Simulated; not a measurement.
**Run report: C2H7NO2, molecular dynamics (part 1 of 3)**

System: C2H7NO2, SMILES NC(O)CO.
Method: RKS r2SCAN/6-31G*.

The geometry comes from this level: PBE0-D4/def2-TZVP.

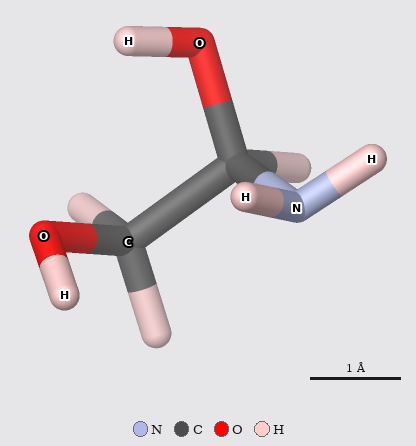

Fig. 1: The starting structure (stick view, seen at a tilt).

The input
```yaml
crystal:
  periodic: [false, false, false]
  atoms:
    - {symbol: N, position_ang: [-1.141238, 0.912940, 0.002208]}
    - {symbol: C, position_ang: [-0.436680, -0.225068, 0.533541]}
    - {symbol: O, position_ang: [0.377785, 0.061460, 1.655563]}
    - {symbol: C, position_ang: [0.395119, -0.873919, -0.558671]}
    - {symbol: O, position_ang: [1.401600, 0.013920, -1.019218]}
    - {symbol: H, position_ang: [-1.742448, 1.307354, 0.714758]}
    - {symbol: H, position_ang: [-0.478025, 1.638221, -0.247843]}
    - {symbol: H, position_ang: [-1.179560, -0.946174, 0.886356]}
    - {symbol: H, position_ang: [1.188946, 0.457690, 1.316179]}
    - {symbol: H, position_ang: [0.909779, -1.742633, -0.143616]}
    - {symbol: H, position_ang: [-0.252794, -1.204057, -1.376083]}
    - {symbol: H, position_ang: [1.034415, 0.545066, -1.729173]}
basis:
  gaussian: {orbitals: "6-31G*"}
hamiltonian: {xc: {name: r2SCAN}}
md: {timestep: 1 fs, n_steps: 50, ensemble: nve, temperature: 300, initial_velocities: maxwell_boltzmann, seed: 325}
```

Machine: 4 threads of Arm Neoverse V1, 23 GiB of memory available, shared host.

Command:
```bash
dft run in.yaml --threads 4 --pin off --events-out ev --progress --plain --max-ram 10444MiB
```

Log
```
Functional definition: r2SCAN
  name "r2SCAN"
  cite "Furness, Kaplan, Ning, Perdew & Sun, J. Phys. Chem. Lett. 11, 8208 (2020) doi:10.1021/acs.jpclett.0c02405"
  cite "Furness, Kaplan, Ning, Perdew & Sun, J. Phys. Chem. Lett. 11, 9248 (2020) doi:10.1021/acs.jpclett.0c03077"
  parent r2scan
  parameter k0 = 0.174
  parameter k1 = 0.065
  parameter a1 = 4.9479
  exchange = r2scan_x(k0 = k0, k1 = k1, a1 = a1)
  correlation = r2scan_c
1100 factors; their error is unknown
mean field evaluation 1: about -7758.2492 eV, gradient 6.9e1 eV
mean field evaluation 2: about -7750.5432 eV, gradient 9.4e1 eV
mean field evaluation 4: about -7767.1505 eV, gradient 3.8e0 eV
mean field evaluation 8: about -7767.1785 eV, gradient 7.6e-2 eV
mean field evaluation 16: about -7767.1053 eV, gradient 6.8e-4 eV
mean field -7767.10527764 eV, -285.4358542201 hartree, gradient 1.4e-5 eV, S^2 0.000000; 0 other end points of the search recorded, 0 dependent functions left out
the calculation of the forces begins
reference -7767.10528374 eV, -285.4358544444 hartree; 21, 21 occupied and 68, 68 virtual orbitals, 1100 factors
md step     0: t =     0.00 fs  T =   300.0 K  F+E_penalty+E_count = -7767.10527764 eV  E_kin = 0.387780 eV  conserved = -7766.71749764 eV  (28 SCF iters)
these checks for a lower state are left out or cut short: starts, cluster_reference, orbital_swaps, neighbouring_geometries, increment
1100 factors; their error is unknown
mean field -7767.03598754 eV, -285.4333078559 hartree, gradient 2.4e-5 eV, S^2 0.000000; 0 other end points of the search recorded, 0 dependent functions left out
the calculation of the forces begins
reference -7767.03599365 eV, -285.4333080804 hartree; 21, 21 occupied and 68, 68 virtual orbitals, 1100 factors
md step     1: t =     1.00 fs  T =   251.3 K  F+E_penalty+E_count = -7767.03598754 eV  E_kin = 0.324895 eV  conserved = -7766.71109287 eV  (29 SCF iters)
[... from here on the SCF iterations and repeated set-up lines of each step are left out, up to the last step ...]
md step     2: t =     2.00 fs  T =   187.0 K  F+E_penalty+E_count = -7766.94710049 eV  E_kin = 0.241744 eV  conserved = -7766.70535617 eV  (29 SCF iters)
md step     3: t =     3.00 fs  T =   162.0 K  F+E_penalty+E_count = -7766.91882039 eV  E_kin = 0.209440 eV  conserved = -7766.70937998 eV  (29 SCF iters)
md step     4: t =     4.00 fs  T =   147.3 K  F+E_penalty+E_count = -7766.90205169 eV  E_kin = 0.190440 eV  conserved = -7766.71161152 eV  (30 SCF iters)
md step     5: t =     5.00 fs  T =   115.6 K  F+E_penalty+E_count = -7766.85913767 eV  E_kin = 0.149423 eV  conserved = -7766.70971506 eV  (29 SCF iters)
md step     6: t =     6.00 fs  T =    83.7 K  F+E_penalty+E_count = -7766.81520174 eV  E_kin = 0.108186 eV  conserved = -7766.70701550 eV  (29 SCF iters)
md step     7: t =     7.00 fs  T =    82.9 K  F+E_penalty+E_count = -7766.81285098 eV  E_kin = 0.107152 eV  conserved = -7766.70569862 eV  (29 SCF iters)
md step     8: t =     8.00 fs  T =   124.8 K  F+E_penalty+E_count = -7766.87001207 eV  E_kin = 0.161310 eV  conserved = -7766.70870227 eV  (30 SCF iters)
md step     9: t =     9.00 fs  T =   177.2 K  F+E_penalty+E_count = -7766.94211175 eV  E_kin = 0.229046 eV  conserved = -7766.71306571 eV  (30 SCF iters)
md step    10: t =    10.00 fs  T =   201.7 K  F+E_penalty+E_count = -7766.97193772 eV  E_kin = 0.260766 eV  conserved = -7766.71117217 eV  (29 SCF iters)
md step    11: t =    11.00 fs  T =   213.1 K  F+E_penalty+E_count = -7766.98457023 eV  E_kin = 0.275501 eV  conserved = -7766.70906875 eV  (29 SCF iters)
md step    12: t =    12.00 fs  T =   226.5 K  F+E_penalty+E_count = -7767.00538316 eV  E_kin = 0.292776 eV  conserved = -7766.71260754 eV  (31 SCF iters)
md step    13: t =    13.00 fs  T =   215.2 K  F+E_penalty+E_count = -7766.99015158 eV  E_kin = 0.278109 eV  conserved = -7766.71204219 eV  (31 SCF iters)
md step    14: t =    14.00 fs  T =   179.8 K  F+E_penalty+E_count = -7766.94118032 eV  E_kin = 0.232369 eV  conserved = -7766.70881160 eV  (30 SCF iters)
md step    15: t =    15.00 fs  T =   151.0 K  F+E_penalty+E_count = -7766.90279832 eV  E_kin = 0.195145 eV  conserved = -7766.70765379 eV  (30 SCF iters)
md step    16: t =    16.00 fs  T =   143.2 K  F+E_penalty+E_count = -7766.89389914 eV  E_kin = 0.185135 eV  conserved = -7766.70876404 eV  (31 SCF iters)
md step    17: t =    17.00 fs  T =   143.8 K  F+E_penalty+E_count = -7766.89729766 eV  E_kin = 0.185940 eV  conserved = -7766.71135757 eV  (31 SCF iters)
md step    18: t =    18.00 fs  T =   128.6 K  F+E_penalty+E_count = -7766.87752094 eV  E_kin = 0.166167 eV  conserved = -7766.71135398 eV  (47 SCF iters)
md step    19: t =    19.00 fs  T =   106.6 K  F+E_penalty+E_count = -7766.84349785 eV  E_kin = 0.137731 eV  conserved = -7766.70576710 eV  (31 SCF iters)
md step    20: t =    20.00 fs  T =   128.1 K  F+E_penalty+E_count = -7766.87187613 eV  E_kin = 0.165575 eV  conserved = -7766.70630100 eV  (32 SCF iters)
md step    21: t =    21.00 fs  T =   183.8 K  F+E_penalty+E_count = -7766.95163960 eV  E_kin = 0.237578 eV  conserved = -7766.71406196 eV  (31 SCF iters)
md step    22: t =    22.00 fs  T =   202.6 K  F+E_penalty+E_count = -7766.97605684 eV  E_kin = 0.261877 eV  conserved = -7766.71417997 eV  (31 SCF iters)
md step    23: t =    23.00 fs  T =   174.3 K  F+E_penalty+E_count = -7766.93446912 eV  E_kin = 0.225300 eV  conserved = -7766.70916943 eV  (31 SCF iters)
md step    24: t =    24.00 fs  T =   147.2 K  F+E_penalty+E_count = -7766.89689425 eV  E_kin = 0.190335 eV  conserved = -7766.70655933 eV  (31 SCF iters)
md step    25: t =    25.00 fs  T =   152.3 K  F+E_penalty+E_count = -7766.90472355 eV  E_kin = 0.196853 eV  conserved = -7766.70787076 eV  (31 SCF iters)
md step    26: t =    26.00 fs  T =   175.4 K  F+E_penalty+E_count = -7766.93854065 eV  E_kin = 0.226786 eV  conserved = -7766.71175454 eV  (31 SCF iters)
md step    27: t =    27.00 fs  T =   176.1 K  F+E_penalty+E_count = -7766.94137134 eV  E_kin = 0.227622 eV  conserved = -7766.71374970 eV  (30 SCF iters)
md step    28: t =    28.00 fs  T =   142.2 K  F+E_penalty+E_count = -7766.89220061 eV  E_kin = 0.183780 eV  conserved = -7766.70842063 eV  (31 SCF iters)
md step    29: t =    29.00 fs  T =   125.3 K  F+E_penalty+E_count = -7766.86707811 eV  E_kin = 0.161940 eV  conserved = -7766.70513813 eV  (31 SCF iters)
md step    30: t =    30.00 fs  T =   155.4 K  F+E_penalty+E_count = -7766.91072068 eV  E_kin = 0.200832 eV  conserved = -7766.70988862 eV  (30 SCF iters)
md step    31: t =    31.00 fs  T =   191.4 K  F+E_penalty+E_count = -7766.95998034 eV  E_kin = 0.247462 eV  conserved = -7766.71251788 eV  (31 SCF iters)
md step    32: t =    32.00 fs  T =   200.8 K  F+E_penalty+E_count = -7766.97095395 eV  E_kin = 0.259515 eV  conserved = -7766.71143859 eV  (31 SCF iters)
md step    33: t =    33.00 fs  T =   191.1 K  F+E_penalty+E_count = -7766.95647617 eV  E_kin = 0.246999 eV  conserved = -7766.70947719 eV  (31 SCF iters)
md step    34: t =    34.00 fs  T =   183.8 K  F+E_penalty+E_count = -7766.94614543 eV  E_kin = 0.237557 eV  conserved = -7766.70858878 eV  (30 SCF iters)
md step    35: t =    35.00 fs  T =   187.5 K  F+E_penalty+E_count = -7766.95255353 eV  E_kin = 0.242389 eV  conserved = -7766.71016419 eV  (30 SCF iters)
md step    36: t =    36.00 fs  T =   186.1 K  F+E_penalty+E_count = -7766.95279549 eV  E_kin = 0.240520 eV  conserved = -7766.71227548 eV  (31 SCF iters)
md step    37: t =    37.00 fs  T =   165.0 K  F+E_penalty+E_count = -7766.92294199 eV  E_kin = 0.213342 eV  conserved = -7766.70959996 eV  (30 SCF iters)
md step    38: t =    38.00 fs  T =   147.6 K  F+E_penalty+E_count = -7766.89923033 eV  E_kin = 0.190770 eV  conserved = -7766.70846004 eV  (31 SCF iters)
md step    39: t =    39.00 fs  T =   142.4 K  F+E_penalty+E_count = -7766.89561472 eV  E_kin = 0.184020 eV  conserved = -7766.71159520 eV  (30 SCF iters)
md step    40: t =    40.00 fs  T =   128.0 K  F+E_penalty+E_count = -7766.87490044 eV  E_kin = 0.165510 eV  conserved = -7766.70939046 eV  (30 SCF iters)
md step    41: t =    41.00 fs  T =   120.5 K  F+E_penalty+E_count = -7766.86241079 eV  E_kin = 0.155723 eV  conserved = -7766.70668799 eV  (30 SCF iters)
md step    42: t =    42.00 fs  T =   143.9 K  F+E_penalty+E_count = -7766.89442057 eV  E_kin = 0.185999 eV  conserved = -7766.70842186 eV  (30 SCF iters)
md step    43: t =    43.00 fs  T =   182.3 K  F+E_penalty+E_count = -7766.94715484 eV  E_kin = 0.235634 eV  conserved = -7766.71152078 eV  (30 SCF iters)
md step    44: t =    44.00 fs  T =   201.9 K  F+E_penalty+E_count = -7766.97380922 eV  E_kin = 0.260962 eV  conserved = -7766.71284747 eV  (29 SCF iters)
md step    45: t =    45.00 fs  T =   188.1 K  F+E_penalty+E_count = -7766.95435925 eV  E_kin = 0.243097 eV  conserved = -7766.71126214 eV  (30 SCF iters)
md step    46: t =    46.00 fs  T =   162.9 K  F+E_penalty+E_count = -7766.91761507 eV  E_kin = 0.210559 eV  conserved = -7766.70705649 eV  (29 SCF iters)
md step    47: t =    47.00 fs  T =   164.0 K  F+E_penalty+E_count = -7766.92072552 eV  E_kin = 0.211949 eV  conserved = -7766.70877643 eV  (30 SCF iters)
md step    48: t =    48.00 fs  T =   174.4 K  F+E_penalty+E_count = -7766.93909806 eV  E_kin = 0.225403 eV  conserved = -7766.71369525 eV  (29 SCF iters)
md step    49: t =    49.00 fs  T =   149.5 K  F+E_penalty+E_count = -7766.90509761 eV  E_kin = 0.193183 eV  conserved = -7766.71191475 eV  (47 SCF iters)
these checks for a lower state are left out or cut short: starts, cluster_reference, orbital_swaps, neighbouring_geometries, increment
1100 factors; their error is unknown
mean field evaluation 416: about -7766.8401 eV, gradient 1.9e-4 eV
mean field -7766.84013230 eV, -285.4261103088 hartree, gradient 7.9e-6 eV, S^2 0.000000; 0 other end points of the search recorded, 0 dependent functions left out
the calculation of the forces begins
reference -7766.84013831 eV, -285.4261105297 hartree; 21, 21 occupied and 68, 68 virtual orbitals, 1100 factors
1100 factors; their error is unknown
mean field -7766.84013230 eV, -285.4261103088 hartree, gradient 7.9e-6 eV, S^2 0.000000; 1 other end points of the search recorded, 0 dependent functions left out
the calculation of the forces begins
reference -7766.84013831 eV, -285.4261105297 hartree; 21, 21 occupied and 68, 68 virtual orbitals, 1100 factors
md step    50: t =    50.00 fs  T =   103.0 K  F+E_penalty+E_count = -7766.84013230 eV  E_kin = 0.133132 eV  conserved = -7766.70699984 eV  (48 SCF iters)
```

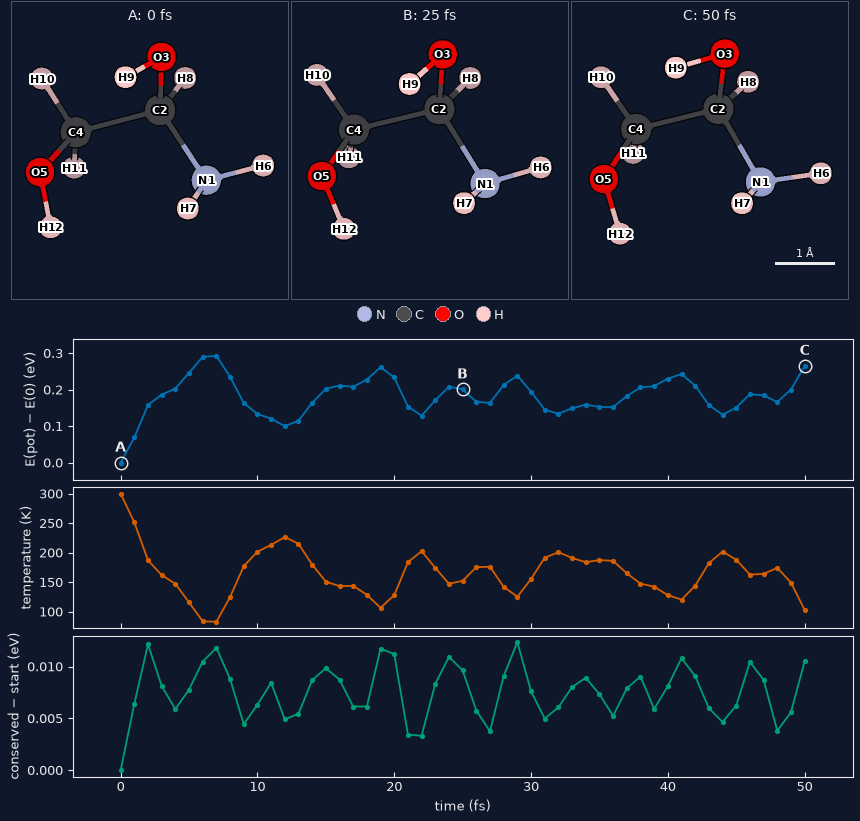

Fig. 2: Frames of the molecular dynamics (ball-and-stick, seen at a tilt) above the curves, on which the letters mark them. The trajectory kept here has 51 frames over 50 fs. The temperature starts at 300 K, ranges from 83 to 300 K and averages 163 K over the second half. The potential energy ends 0.265 eV above its first value. The conserved quantity stays within 0.012 eV. After an unweighted best fit of the last frame on the first, the root-mean-square displacement is 0.16 Å.

```
Total energy: -7766.84013831 eV, -285.4261105297 hartree
Atom 0 at    -1.036009     0.919957    -0.056312 Å, force    -0.561555     0.504785    -0.001545 eV/Å
Atom 1 at    -0.416883    -0.257964     0.534408 Å, force    -1.075855     1.801924     1.218285 eV/Å
Atom 2 at     0.331327     0.043661     1.724240 Å, force     1.918199    -0.042823    -1.158662 eV/Å
Atom 3 at     0.418156    -0.884929    -0.496643 Å, force    -0.304648    -0.590163    -2.035001 eV/Å
Atom 4 at     1.321085     0.078780    -1.087901 Å, force    -0.370886    -0.420381    -0.163722 eV/Å
Atom 5 at    -1.762899     1.330199     0.562871 Å, force     0.805705    -0.409437    -0.351208 eV/Å
Atom 6 at    -0.306918     1.628772    -0.183513 Å, force    -0.230091    -0.105242     0.179685 eV/Å
Atom 7 at    -1.231944    -0.886730     0.854888 Å, force    -0.353218    -0.641915     0.116781 eV/Å
Atom 8 at     1.254293     0.189162     1.325525 Å, force    -1.405506     0.041821     1.093445 eV/Å
Atom 9 at     0.992554    -1.683147    -0.083236 Å, force     1.026525    -0.484422     0.549541 eV/Å
Atom 10 at    -0.256654    -1.429585    -1.215383 Å, force     0.506996     0.835715    -0.026160 eV/Å
Atom 11 at     0.834571     0.585504    -1.776729 Å, force     0.044335    -0.489861     0.578562 eV/Å
Dipole moment:    -0.100217     0.058380    -0.243083 e Å
```

Trajectory as extended XYZ (Å, eV, eV/Å), 38 of the 51 frames kept, from step=0 to step=50
```
12
Properties=species:S:1:pos:R:3:forces:R:3 step=0 time_fs=0.0 energy=-7767.10528 temperature=300.0
N    -1.1412    0.9129    0.0022   -0.3210  -0.0802  -0.4403
C    -0.4367   -0.2251    0.5335   -0.0181  -0.0525  -0.0014
O     0.3778    0.0615    1.6556   -0.1460  -0.1626   0.6151
C     0.3951   -0.8739   -0.5587   -0.1844  -0.1535  -0.0765
O     1.4016    0.0139   -1.0192    0.5652   0.0352   0.2929
H    -1.7424    1.3074    0.7148   -0.0684   0.1058   0.2126
H    -0.4780    1.6382   -0.2478    0.2216   0.1481   0.0055
H    -1.1796   -0.9462    0.8864   -0.0984  -0.0542   0.0621
H     1.1889    0.4577    1.3162    0.3267   0.1694  -0.2922
H     0.9098   -1.7426   -0.1436    0.0924  -0.0967   0.0568
H    -0.2528   -1.2041   -1.3761   -0.1006  -0.0704  -0.1403
H     1.0344    0.5451   -1.7292   -0.2691   0.2117  -0.2944
12
Properties=species:S:1:pos:R:3:forces:R:3 step=1 time_fs=1.0 energy=-7767.03599 temperature=251.3
N    -1.1369    0.9085    0.0042   -0.7320   0.5409  -0.1482
C    -0.4337   -0.2220    0.5315   -0.7078  -0.5606   0.4680
O     0.3757    0.0594    1.6525   -1.2090  -0.6938   1.1764
C     0.3986   -0.8669   -0.5587    0.0317  -0.8789   0.5529
O     1.3989    0.0131   -1.0212    0.7879  -0.0602   0.4740
H    -1.7586    1.3225    0.7153    0.4691  -0.2566  -0.2943
H    -0.4594    1.6244   -0.2399    0.1043   0.2240  -0.0063
H    -1.1983   -0.9332    0.9107    0.3340   0.1287  -0.2740
H     1.1527    0.4605    1.3155    1.6624   0.8385  -0.7238
H     0.8975   -1.7594   -0.1298    0.0218   0.4144  -0.1298
H    -0.2389   -1.2197   -1.3568   -0.3949  -0.0887  -0.5531
H     1.0246    0.5484   -1.7165   -0.3675   0.3921  -0.5417
12
Properties=species:S:1:pos:R:3:forces:R:3 step=3 time_fs=3.0 energy=-7766.91882 temperature=162.0
N    -1.1299    0.9011    0.0079   -0.7958   1.5326  -0.2579
C    -0.4300   -0.2177    0.5288   -1.5771  -1.1515   1.0658
O     0.3692    0.0538    1.6485   -0.2684  -0.2164   1.0634
C     0.4056   -0.8555   -0.5570   -0.2104  -2.0062   0.9961
O     1.3951    0.0115   -1.0245    0.7444   0.4198  -0.0327
H    -1.7741    1.3432    0.7051    0.9160  -0.5848  -0.5944
H    -0.4210    1.6032   -0.2240   -0.2814   0.1757   0.0157
H    -1.2232   -0.9028    0.9489    0.7715   0.1287  -0.7083
H     1.1318    0.4925    1.2928    1.1873   0.6000  -0.3327
H     0.8736   -1.7774   -0.1072    0.1129   0.9553  -0.3077
H    -0.2240   -1.2531   -1.3365   -0.5044   0.0618  -0.7553
H     0.9950    0.5657   -1.7060   -0.0944   0.0848  -0.1522
```

Timing: the run behind this (12 atoms in its input) needed 87 s of wall time on 4 threads of Arm Neoverse V1. The machine was shared with other jobs. The program was a development build.
